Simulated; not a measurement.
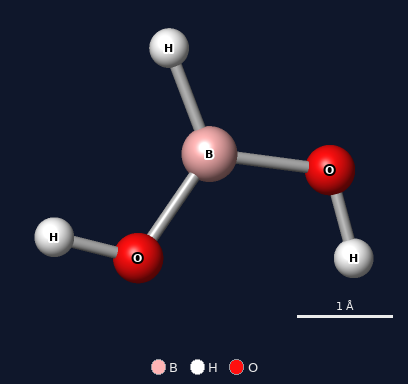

**Figure 1.** The structure as given in the input (ball-and-stick view, seen at a tilt).

## Single-point calculation, with input and output: BH$_{3}$O$_{2}$

System: BH$_{3}$O$_{2}$.
Method: RKS B97M-V/def2-TZVPP.

The geometry comes from this level: PBE0-D4/def2-TZVP.

Input file:
```yaml
crystal:
  periodic: [false, false, false]
  atoms:
    - {symbol: B, position_ang: [0.760665, -0.212964, 0.130397]}
    - {symbol: H, position_ang: [0.934532, 0.312025, 1.192995]}
    - {symbol: O, position_ang: [-0.451282, -0.087742, -0.458786]}
    - {symbol: O, position_ang: [1.738127, -0.926449, -0.497825]}
    - {symbol: H, position_ang: [-0.493707, -0.541953, -1.306513]}
    - {symbol: H, position_ang: [2.558816, -0.957957, -0.003913]}
basis:
  gaussian: {orbitals: def2-TZVPP}
hamiltonian: {xc: {name: B97M-V}}
```

Machine: 4 threads of Arm Neoverse V1, 23 GiB of memory available, shared host.

Launch command:
```bash
dft run in.yaml --threads 4 --pin off --events-out ev --progress --plain --max-ram 9574MiB
```

Log:
```
Functional definition: B97M-V
  name "B97M-V"
  cite "Mardirossian & Head-Gordon, J. Chem. Phys. 142, 074111 (2015) doi:10.1063/1.4907719"
  cite "Becke, J. Chem. Phys. 107, 8554 (1997) doi:10.1063/1.475007"
  cite "Vydrov & Van Voorhis, J. Chem. Phys. 133, 244103 (2010) doi:10.1063/1.3521275"
  # Of w^i u^j: cxij and so on, Table III.
  parameter cx00 = 1.000
  parameter cx01 = 1.308
  parameter cx02 = 1.901
  parameter cx10 = 0.416
  parameter cx11 = 3.070
  parameter css00 = 1.000
  parameter css02 = -1.855
  parameter css10 = -5.668
  parameter css32 = -20.497
  parameter css42 = -20.364
  parameter cos00 = 1.000
  parameter cos01 = 1.573
  parameter cos03 = -6.298
  parameter cos10 = 2.535
  parameter cos32 = -6.427
  parameter b = 6.0
  parameter c = 0.01
  gx(w, u) = cx00 + cx01*u + cx02*u^2 + (cx10 + cx11*u)*w
  gss(w, u) = css00 + css02*u^2 + css10*w + (css32*w^3 + css42*w^4)*u^2
  gos(w, u) = cos00 + cos01*u + cos03*u^3 + cos10*w + cos32*w^3*u^2
  exchange = spin_sum(e_x_unif_s*gx(b97_w, b97_u_x))
  correlation = spin_sum(e_c_pw_mod_same_spin*gss(b97_w, b97_u_same))
      + integral(e_c_pw_mod_opposite_spin*gos(b97_w_opposite, b97_u_opposite)) + vv10(b, c)
648 factors; their error is unknown
mean field evaluation 1: about -4815.6949 eV, gradient 6.8e1 eV
mean field evaluation 2: about -4801.8499 eV, gradient 1.1e2 eV
mean field evaluation 4: about -4823.1077 eV, gradient 3.0e0 eV
mean field evaluation 8: about -4823.1256 eV, gradient 3.1e-1 eV
mean field -4823.12568545 eV, -177.2465997085 hartree, gradient 7.5e-5 eV, S^2 0.000000; 0 other end points of the search recorded, 0 dependent functions left out
reference -4823.12573620 eV, -177.2466015734 hartree; 12, 12 occupied and 123, 123 virtual orbitals, 648 factors
Total energy: -4823.12573620 eV, -177.2466015734 hartree
```

Summary:

```tsv
quantity	value
outcome	converged
total energy	−4823.1257 eV
SCF solution under orbital rotations	stable
wall time	2.2 s (CPU time 7.9 s)
peak memory	0.43 GiB
```
